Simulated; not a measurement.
# Phonon branches of NbH₂

NbH₂ (space group Fm3̄m, No. 225), with a = 4.495 Å. The phonons were computed with LDA from force constants that density-functional perturbation theory gave on 3 × 3 × 3 wavevectors (a plane-wave cutoff of 420 eV and 18 × 18 × 18 k-points), at the computed lattice constants. Acoustic and optical branches have colours of their own. The density of states is smoothed a little.

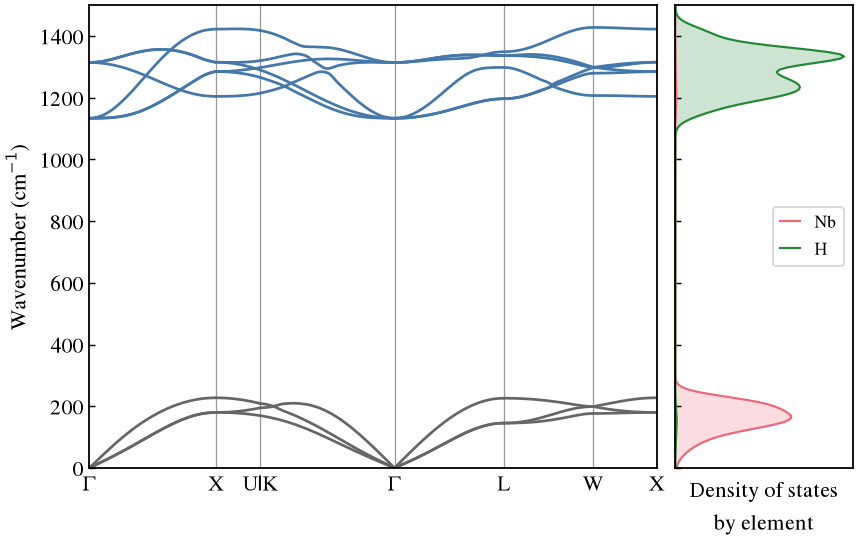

**What is the widest gap in the spectrum on these lines?** It runs from 227 to 1134 cm⁻¹, with three branches below it.

**Which of the acoustic branches coincide along a line from Γ?** Along Γ–X, for example, the two lowest branches coincide: they are the transverse acoustic pair, which reaches 180 cm⁻¹ at X.

**What do the slopes of the acoustic branches at Γ tell?** The slopes of the acoustic branches next to Γ give speeds of sound towards X of 2.7 km/s for the two transverse waves and 5.3 km/s for the longitudinal one.

**What is the highest frequency on the path, in cm⁻¹ and in meV?** 1428 cm⁻¹, which is 177.1 meV.

Under the gap Nb carries nearly 100 % of the kinetic energy, over it H carries nearly 100 %.

Cost of the run (DFPT phonons, LDA, NbH2, 3 atoms, k-mesh 18×18×18, cutoff 420 eV, q-mesh 3×3×3): 2.9 min of wall time on 2 threads of Intel Xeon Platinum 8488C (Sapphire Rapids), shared host.
